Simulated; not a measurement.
# C2H6BrGaS: a few steps of dynamics

Aim: follow C2H6BrGaS for 20 steps with a Nosé-Hoover thermostat (700 K) and see how far bonds stretch and how energy moves between motion and potential.

Program: an electronic-structure code, Gaussian basis. Level of theory: BLYP/def2-SVP. These are calculated values, not measurements.

### Step 1. Structure used throughout

An earlier PBE0-D4 in a triple-zeta def2 set relaxation fixed the geometry.

SMILES `C[CH2][Ga]([SH])[Br]`, 11 atoms, charge 0, spin multiplicity 1.

Atoms are counted from 1 here; the program's logs count them from 0.

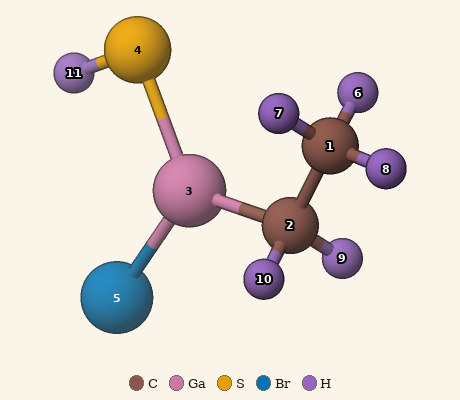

The geometry (carbon brown, gallium pink, sulfur amber, bromine blue, hydrogen purple); atoms are numbered from 1 in the order of the file.

### Step 2. Dynamics

in.yaml

```yaml
crystal:
  periodic: [false, false, false]
  atoms:
    - {symbol: C, position_ang: [-1.160232, 0.506860, 1.051048]}
    - {symbol: C, position_ang: [-0.245652, 0.980013, -0.071013]}
    - {symbol: Ga, position_ang: [0.903871, -0.426907, -0.808577]}
    - {symbol: S, position_ang: [0.890962, -2.504636, -0.090056]}
    - {symbol: Br, position_ang: [2.380967, 0.011385, -2.518976]}
    - {symbol: H, position_ang: [-1.836222, -0.284071, 0.717630]}
    - {symbol: H, position_ang: [-0.593526, 0.111405, 1.897319]}
    - {symbol: H, position_ang: [-1.778938, 1.326068, 1.428095]}
    - {symbol: H, position_ang: [-0.816613, 1.390736, -0.909304]}
    - {symbol: H, position_ang: [0.417088, 1.784425, 0.262312]}
    - {symbol: H, position_ang: [1.838284, -2.895289, -0.958479]}
basis:
  gaussian: {orbitals: def2-SVP}
hamiltonian: {xc: {name: BLYP}}
md: {timestep: 2 fs, n_steps: 20, ensemble: nvt_nose_hoover, temperature: 700, initial_velocities: maxwell_boltzmann, seed: 453}
```

On the command line:

```
$ dft run in.yaml --threads 4 --pin off --events-out ev --progress --plain --max-ram 10444MiB
```

What it wrote:

```text
Functional definition: BLYP
  name "BLYP"
  cite "Becke, Phys. Rev. A 38, 3098 (1988) doi:10.1103/PhysRevA.38.3098"
  cite "Lee, Yang & Parr, Phys. Rev. B 37, 785 (1988) doi:10.1103/PhysRevB.37.785"
  parameter beta = 0.0042
  parameter a = 0.04918
  parameter b = 0.132
  parameter c = 0.2533
  parameter d = 0.349
  exchange = b88_x(beta = beta)
  correlation = lyp_c(a = a, b = b, c = c, d = d)
1569 factors; their error is unknown
mean field evaluation 1: about -135402.5320 eV, gradient 7.4e1 eV
mean field evaluation 2: about -135366.4291 eV, gradient 1.3e2 eV
mean field evaluation 4: about -135414.8833 eV, gradient 1.1e1 eV
mean field evaluation 8: about -135415.2092 eV, gradient 2.2e-1 eV
mean field evaluation 16: about -135415.0945 eV, gradient 2.0e-3 eV
mean field -135415.09448316 eV, -4976.4129346083 hartree, gradient 2.9e-5 eV, S^2 0.000000; 0 other end points of the search recorded, 0 dependent functions left out
the calculation of the forces begins
reference -135415.09484360 eV, -4976.4129478542 hartree; 50, 50 occupied and 90, 90 virtual orbitals, 1569 factors
md step     0: t =     0.00 fs  T =   700.0 K  F+E_penalty+E_count = -135415.09448316 eV  E_kin = 0.814338 eV  conserved = -135414.28014516 eV  (30 SCF iters)
these checks for a lower state are left out or cut short: starts, cluster_reference, orbital_swaps, neighbouring_geometries, increment
1569 factors; their error is unknown
mean field -135414.75290947 eV, -4976.4003820069 hartree, gradient 2.0e-5 eV, S^2 0.000000; 0 other end points of the search recorded, 0 dependent functions left out
the calculation of the forces begins
reference -135414.75326941 eV, -4976.4003952343 hartree; 50, 50 occupied and 90, 90 virtual orbitals, 1569 factors
md step     1: t =     2.00 fs  T =   498.1 K  F+E_penalty+E_count = -135414.75290947 eV  E_kin = 0.579428 eV  conserved = -135414.17349862 eV  (29 SCF iters)
these checks for a lower state are left out or cut short: starts, cluster_reference, orbital_swaps, neighbouring_geometries, increment
1569 factors; their error is unknown
mean field evaluation 32: about -135414.5183 eV, gradient 1.2e-3 eV
mean field -135414.51829320 eV, -4976.3917600178 hartree, gradient 1.6e-5 eV, S^2 0.000000; 0 other end points of the search recorded, 0 dependent functions left out
the calculation of the forces begins
reference -135414.51865405 eV, -4976.3917732789 hartree; 50, 50 occupied and 90, 90 virtual orbitals, 1569 factors
md step     2: t =     4.00 fs  T =   313.9 K  F+E_penalty+E_count = -135414.51829320 eV  E_kin = 0.365157 eV  conserved = -135414.15326489 eV  (30 SCF iters)
these checks for a lower state are left out or cut short: starts, cluster_reference, orbital_swaps, neighbouring_geometries, increment
1569 factors; their error is unknown
mean field -135414.78239529 eV, -4976.4014655907 hartree, gradient 1.7e-5 eV, S^2 0.000000; 0 other end points of the search recorded, 0 dependent functions left out
the calculation of the forces begins
reference -135414.78275609 eV, -4976.4014788500 hartree; 50, 50 occupied and 90, 90 virtual orbitals, 1569 factors
md step     3: t =     6.00 fs  T =   482.2 K  F+E_penalty+E_count = -135414.78239529 eV  E_kin = 0.560993 eV  conserved = -135414.22183991 eV  (30 SCF iters)
these checks for a lower state are left out or cut short: starts, cluster_reference, orbital_swaps, neighbouring_geometries, increment
1569 factors; their error is unknown
mean field -135414.56036942 eV, -4976.3933062907 hartree, gradient 2.2e-5 eV, S^2 0.000000; 0 other end points of the search recorded, 0 dependent functions left out
the calculation of the forces begins
reference -135414.56072886 eV, -4976.3933194996 hartree; 50, 50 occupied and 90, 90 virtual orbitals, 1569 factors
md step     4: t =     8.00 fs  T =   323.6 K  F+E_penalty+E_count = -135414.56036942 eV  E_kin = 0.376481 eV  conserved = -135414.18476108 eV  (30 SCF iters)
these checks for a lower state are left out or cut short: starts, cluster_reference, orbital_swaps, neighbouring_geometries, increment
1569 factors; their error is unknown
mean field -135414.73167980 eV, -4976.3996018308 hartree, gradient 1.7e-5 eV, S^2 0.000000; 0 other end points of the search recorded, 0 dependent functions left out
the calculation of the forces begins
reference -135414.73203959 eV, -4976.3996150530 hartree; 50, 50 occupied and 90, 90 virtual orbitals, 1569 factors
md step     5: t =    10.00 fs  T =   429.7 K  F+E_penalty+E_count = -135414.73167980 eV  E_kin = 0.499849 eV  conserved = -135414.23329638 eV  (30 SCF iters)
these checks for a lower state are left out or cut short: starts, cluster_reference, orbital_swaps, neighbouring_geometries, increment
1569 factors; their error is unknown
mean field -135414.88615515 eV, -4976.4052786953 hartree, gradient 2.0e-5 eV, S^2 0.000000; 0 other end points of the search recorded, 0 dependent functions left out
the calculation of the forces begins
reference -135414.88651729 eV, -4976.4052920037 hartree; 50, 50 occupied and 90, 90 virtual orbitals, 1569 factors
md step     6: t =    12.00 fs  T =   568.4 K  F+E_penalty+E_count = -135414.88615515 eV  E_kin = 0.661186 eV  conserved = -135414.22739486 eV  (30 SCF iters)
these checks for a lower state are left out or cut short: starts, cluster_reference, orbital_swaps, neighbouring_geometries, increment
1569 factors; their error is unknown
mean field evaluation 64: about -135414.6548 eV, gradient 4.0e-2 eV
mean field -135414.53440796 eV, -4976.3923522246 hartree, gradient 2.2e-5 eV, S^2 0.000000; 0 other end points of the search recorded, 0 dependent functions left out
the calculation of the forces begins
reference -135414.53477137 eV, -4976.3923655796 hartree; 50, 50 occupied and 90, 90 virtual orbitals, 1569 factors
md step     7: t =    14.00 fs  T =   322.0 K  F+E_penalty+E_count = -135414.53440796 eV  E_kin = 0.374622 eV  conserved = -135414.16316300 eV  (30 SCF iters)
these checks for a lower state are left out or cut short: starts, cluster_reference, orbital_swaps, neighbouring_geometries, increment
1569 factors; their error is unknown
mean field -135414.66374418 eV, -4976.3971052428 hartree, gradient 2.4e-5 eV, S^2 0.000000; 0 other end points of the search recorded, 0 dependent functions left out
the calculation of the forces begins
reference -135414.66410710 eV, -4976.3971185800 hartree; 50, 50 occupied and 90, 90 virtual orbitals, 1569 factors
md step     8: t =    16.00 fs  T =   407.9 K  F+E_penalty+E_count = -135414.66374418 eV  E_kin = 0.474470 eV  conserved = -135414.19360928 eV  (30 SCF iters)
these checks for a lower state are left out or cut short: starts, cluster_reference, orbital_swaps, neighbouring_geometries, increment
1569 factors; their error is unknown
mean field -135414.75080350 eV, -4976.4003046139 hartree, gradient 8.3e-6 eV, S^2 0.000000; 0 other end points of the search recorded, 0 dependent functions left out
the calculation of the forces begins
reference -135414.75116536 eV, -4976.4003179119 hartree; 50, 50 occupied and 90, 90 virtual orbitals, 1569 factors
md step     9: t =    18.00 fs  T =   420.3 K  F+E_penalty+E_count = -135414.75080350 eV  E_kin = 0.488934 eV  conserved = -135414.26745675 eV  (30 SCF iters)
these checks for a lower state are left out or cut short: starts, cluster_reference, orbital_swaps, neighbouring_geometries, increment
1569 factors; their error is unknown
mean field -135414.35927190 eV, -4976.3859160931 hartree, gradient 7.7e-6 eV, S^2 0.000000; 0 other end points of the search recorded, 0 dependent functions left out
the calculation of the forces begins
reference -135414.35963244 eV, -4976.3859293425 hartree; 50, 50 occupied and 90, 90 virtual orbitals, 1569 factors
md step    10: t =    20.00 fs  T =   239.6 K  F+E_penalty+E_count = -135414.35927190 eV  E_kin = 0.278751 eV  conserved = -135414.08723118 eV  (32 SCF iters)
these checks for a lower state are left out or cut short: starts, cluster_reference, orbital_swaps, neighbouring_geometries, increment
1569 factors; their error is unknown
mean field evaluation 96: about -135414.8089 eV, gradient 7.6e-6 eV
mean field -135414.80888133 eV, -4976.4024389349 hartree, gradient 7.6e-6 eV, S^2 0.000000; 0 other end points of the search recorded, 0 dependent functions left out
the calculation of the forces begins
reference -135414.80924294 eV, -4976.4024522238 hartree; 50, 50 occupied and 90, 90 virtual orbitals, 1569 factors
md step    11: t =    22.00 fs  T =   503.7 K  F+E_penalty+E_count = -135414.80888133 eV  E_kin = 0.585940 eV  conserved = -135414.23114886 eV  (31 SCF iters)
these checks for a lower state are left out or cut short: starts, cluster_reference, orbital_swaps, neighbouring_geometries, increment
1569 factors; their error is unknown
mean field -135414.51943175 eV, -4976.3918018589 hartree, gradient 2.6e-5 eV, S^2 0.000000; 0 other end points of the search recorded, 0 dependent functions left out
the calculation of the forces begins
reference -135414.51979381 eV, -4976.3918151645 hartree; 50, 50 occupied and 90, 90 virtual orbitals, 1569 factors
md step    12: t =    24.00 fs  T =   322.0 K  F+E_penalty+E_count = -135414.51943175 eV  E_kin = 0.374542 eV  conserved = -135414.15488153 eV  (29 SCF iters)
these checks for a lower state are left out or cut short: starts, cluster_reference, orbital_swaps, neighbouring_geometries, increment
1569 factors; their error is unknown
mean field -135414.48419062 eV, -4976.3905067713 hartree, gradient 2.7e-5 eV, S^2 0.000000; 0 other end points of the search recorded, 0 dependent functions left out
the calculation of the forces begins
reference -135414.48455228 eV, -4976.3905200620 hartree; 50, 50 occupied and 90, 90 virtual orbitals, 1569 factors
md step    13: t =    26.00 fs  T =   303.6 K  F+E_penalty+E_count = -135414.48419062 eV  E_kin = 0.353242 eV  conserved = -135414.14245342 eV  (30 SCF iters)
these checks for a lower state are left out or cut short: starts, cluster_reference, orbital_swaps, neighbouring_geometries, increment
1569 factors; their error is unknown
mean field -135414.79786045 eV, -4976.4020339250 hartree, gradient 7.8e-6 eV, S^2 0.000000; 0 other end points of the search recorded, 0 dependent functions left out
the calculation of the forces begins
reference -135414.79822173 eV, -4976.4020472016 hartree; 50, 50 occupied and 90, 90 virtual orbitals, 1569 factors
md step    14: t =    28.00 fs  T =   496.3 K  F+E_penalty+E_count = -135414.79786045 eV  E_kin = 0.577419 eV  conserved = -135414.23409817 eV  (32 SCF iters)
these checks for a lower state are left out or cut short: starts, cluster_reference, orbital_swaps, neighbouring_geometries, increment
1569 factors; their error is unknown
mean field -135414.39270546 eV, -4976.3871447538 hartree, gradient 7.7e-6 eV, S^2 0.000000; 0 other end points of the search recorded, 0 dependent functions left out
the calculation of the forces begins
reference -135414.39306478 eV, -4976.3871579584 hartree; 50, 50 occupied and 90, 90 virtual orbitals, 1569 factors
md step    15: t =    30.00 fs  T =   269.9 K  F+E_penalty+E_count = -135414.39270546 eV  E_kin = 0.313941 eV  conserved = -135414.09460171 eV  (31 SCF iters)
these checks for a lower state are left out or cut short: starts, cluster_reference, orbital_swaps, neighbouring_geometries, increment
1569 factors; their error is unknown
mean field evaluation 128: about -135414.7457 eV, gradient 2.2e-1 eV
mean field -135414.74586294 eV, -4976.4001230515 hartree, gradient 2.3e-5 eV, S^2 0.000000; 0 other end points of the search recorded, 0 dependent functions left out
the calculation of the forces begins
reference -135414.74622041 eV, -4976.4001361885 hartree; 50, 50 occupied and 90, 90 virtual orbitals, 1569 factors
md step    16: t =    32.00 fs  T =   424.5 K  F+E_penalty+E_count = -135414.74586294 eV  E_kin = 0.493848 eV  conserved = -135414.27003669 eV  (30 SCF iters)
these checks for a lower state are left out or cut short: starts, cluster_reference, orbital_swaps, neighbouring_geometries, increment
1569 factors; their error is unknown
mean field -135414.60349066 eV, -4976.3948909667 hartree, gradient 2.3e-5 eV, S^2 0.000000; 0 other end points of the search recorded, 0 dependent functions left out
the calculation of the forces begins
reference -135414.60384859 eV, -4976.3949041206 hartree; 50, 50 occupied and 90, 90 virtual orbitals, 1569 factors
md step    17: t =    34.00 fs  T =   370.5 K  F+E_penalty+E_count = -135414.60349066 eV  E_kin = 0.431009 eV  conserved = -135414.19316447 eV  (29 SCF iters)
these checks for a lower state are left out or cut short: starts, cluster_reference, orbital_swaps, neighbouring_geometries, increment
1569 factors; their error is unknown
mean field -135414.40599238 eV, -4976.3876330390 hartree, gradient 2.1e-5 eV, S^2 0.000000; 0 other end points of the search recorded, 0 dependent functions left out
the calculation of the forces begins
reference -135414.40635174 eV, -4976.3876462452 hartree; 50, 50 occupied and 90, 90 virtual orbitals, 1569 factors
md step    18: t =    36.00 fs  T =   227.2 K  F+E_penalty+E_count = -135414.40599238 eV  E_kin = 0.264327 eV  conserved = -135414.16448932 eV  (31 SCF iters)
these checks for a lower state are left out or cut short: starts, cluster_reference, orbital_swaps, neighbouring_geometries, increment
1569 factors; their error is unknown
mean field -135414.62333980 eV, -4976.3956204092 hartree, gradient 2.2e-5 eV, S^2 0.000000; 0 other end points of the search recorded, 0 dependent functions left out
the calculation of the forces begins
reference -135414.62369948 eV, -4976.3956336272 hartree; 50, 50 occupied and 90, 90 virtual orbitals, 1569 factors
1569 factors; their error is unknown
mean field evaluation 160: about -135414.6651 eV, gradient 5.4e0 eV
mean field -135414.62333980 eV, -4976.3956204092 hartree, gradient 2.3e-5 eV, S^2 0.000000; 1 other end points of the search recorded, 0 dependent functions left out
the calculation of the forces begins
reference -135414.62369948 eV, -4976.3956336272 hartree; 50, 50 occupied and 90, 90 virtual orbitals, 1569 factors
md step    19: t =    38.00 fs  T =   377.9 K  F+E_penalty+E_count = -135414.62333980 eV  E_kin = 0.439616 eV  conserved = -135414.20892385 eV  (31 SCF iters)
these checks for a lower state are left out or cut short: starts, cluster_reference, orbital_swaps, neighbouring_geometries, increment
1569 factors; their error is unknown
mean field -135414.57327094 eV, -4976.3937804126 hartree, gradient 6.5e-6 eV, S^2 0.000000; 0 other end points of the search recorded, 0 dependent functions left out
the calculation of the forces begins
reference -135414.57363017 eV, -4976.3937936139 hartree; 50, 50 occupied and 90, 90 virtual orbitals, 1569 factors
1569 factors; their error is unknown
mean field evaluation 192: about -135414.6878 eV, gradient 3.4e-1 eV
mean field -135414.57327094 eV, -4976.3937804126 hartree, gradient 1.2e-5 eV, S^2 0.000000; 1 other end points of the search recorded, 0 dependent functions left out
the calculation of the forces begins
reference -135414.57363017 eV, -4976.3937936139 hartree; 50, 50 occupied and 90, 90 virtual orbitals, 1569 factors
md step    20: t =    40.00 fs  T =   323.6 K  F+E_penalty+E_count = -135414.57327094 eV  E_kin = 0.376422 eV  conserved = -135414.22496826 eV  (32 SCF iters)
Total energy: -135414.57363017 eV, -4976.3937936139 hartree
Atom 0 at    -1.217006     0.418679     1.086516 Å, force    -2.091951     2.613809    -0.787589 eV/Å
Atom 1 at    -0.313992     1.075995     0.076883 Å, force     1.204173    -0.710864     0.322180 eV/Å
Atom 2 at     0.856905    -0.317770    -0.811369 Å, force    -0.172833    -0.486326     0.280113 eV/Å
Atom 3 at     0.970568    -2.541929    -0.168461 Å, force    -0.303731     0.619792     0.187151 eV/Å
Atom 4 at     2.404810    -0.072699    -2.525431 Å, force     0.251605     0.320821    -0.297957 eV/Å
Atom 5 at    -1.644290    -0.469673     0.735993 Å, force    -1.367703    -1.840833    -0.947993 eV/Å
Atom 6 at    -0.595504     0.094436     1.851234 Å, force     1.105120    -0.488226     2.598141 eV/Å
Atom 7 at    -2.087665     1.137858     1.394514 Å, force     1.300624    -1.057967     0.025625 eV/Å
Atom 8 at    -0.771342     1.744066    -0.617492 Å, force    -0.683756     0.674052    -1.121427 eV/Å
Atom 9 at     0.385383     1.673908     0.668898 Å, force     0.601018     0.501180    -0.085057 eV/Å
Atom 10 at     2.260967    -2.537763    -0.581887 Å, force     0.157434    -0.145439    -0.173188 eV/Å
Dipole moment:    -0.233697     0.308923     0.262114 e Å
```

Run time: 44 s. Hardware: 4 threads of Arm Neoverse V1, shared host.

### Step 3. Frames and traces

Step by step, with energies from the first frame:

```
time (fs)  T (K)  potential (meV)  conserved (meV)  C1–H6 (Å)
      0.0    700              0.0             0.00      1.093
      2.0    498            341.6           106.65      1.221
      4.0    314            576.2           126.88      1.247
      6.0    482            312.1            58.30      1.158
      8.0    324            534.1            95.38      1.017
     10.0    430            362.8            46.85      1.030
     12.0    568            208.3            52.75      1.170
     14.0    322            560.1           116.98      1.247
     16.0    408            430.7            86.54      1.207
     18.0    420            343.7            12.69      1.075
     20.0    240            735.2           192.91      0.993
     22.0    504            285.6            49.00      1.121
     24.0    322            575.1           125.26      1.234
     26.0    304            610.3           137.69      1.237
     28.0    496            296.6            46.05      1.129
     30.0    270            701.8           185.54      0.998
     32.0    425            348.6            10.11      1.063
     34.0    370            491.0            86.98      1.196
     36.0    227            688.5           115.66      1.246
     38.0    378            471.1            71.22      1.182
     40.0    324            521.2            55.18      1.046
```

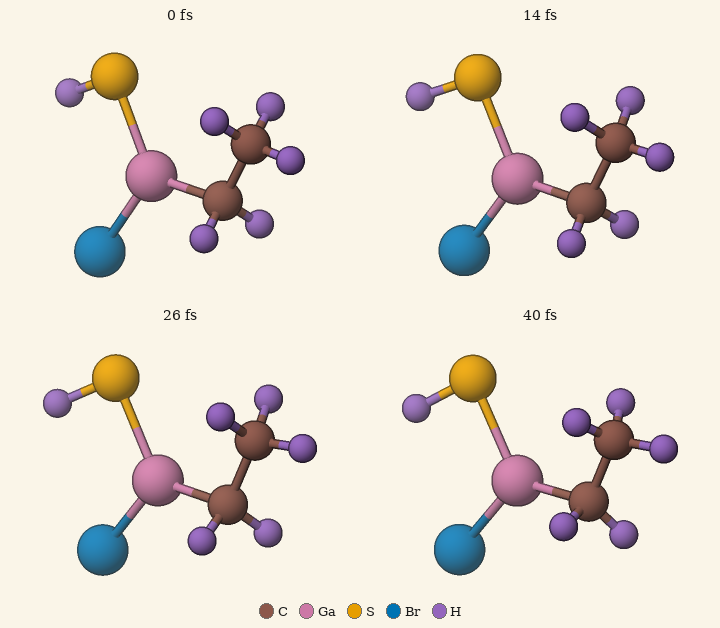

Four frames; sticks are those of the first frame.

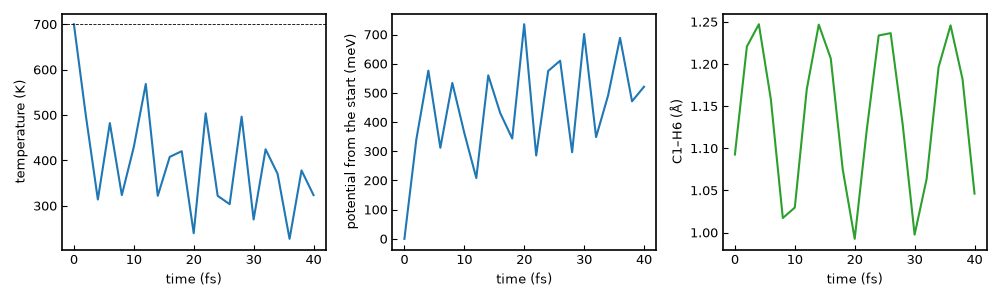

Temperature (the set value dashed), potential energy and the bond that swings most.

Positions (Å) and forces (eV/Å) at 40.0 fs:

```xyz
11

C    -1.217    0.419    1.087   -2.092    2.614   -0.788
C    -0.314    1.076    0.077    1.204   -0.711    0.322
Ga    0.857   -0.318   -0.811   -0.173   -0.486    0.280
S     0.971   -2.542   -0.168   -0.304    0.620    0.187
Br    2.405   -0.073   -2.525    0.252    0.321   -0.298
H    -1.644   -0.470    0.736   -1.368   -1.841   -0.948
H    -0.596    0.094    1.851    1.105   -0.488    2.598
H    -2.088    1.138    1.395    1.301   -1.058    0.026
H    -0.771    1.744   -0.617   -0.684    0.674   -1.121
H     0.385    1.674    0.669    0.601    0.501   -0.085
H     2.261   -2.538   -0.582    0.157   -0.145   -0.173
```

### Step 4. Summary of results

| quantity | value |
| --- | --- |
| length | 20 steps of 2.0 fs |
| temperature, first and last frame | 700, 324 K |
| temperature, second half | mean 351 K, from 227 to 504 K |
| swing of the potential | 735 meV |
| largest change of the conserved energy | 192.91 meV |
| range of C1–H6 | 0.993 to 1.247 Å |

**Reading.** From 700 K at the start the temperature swings between 227 and 700 K: with 11 atoms it has no steady value yet; energy flows between kinetic and potential parts, and any thermostat adds or takes heat. The conserved energy moves by 192.91 meV, 26.2 % of the potential's swing: the step is long for the fastest motion. C1–H6 swings most, by 0.25 Å; no bond breaks. A run of 40 fs gives no averages.
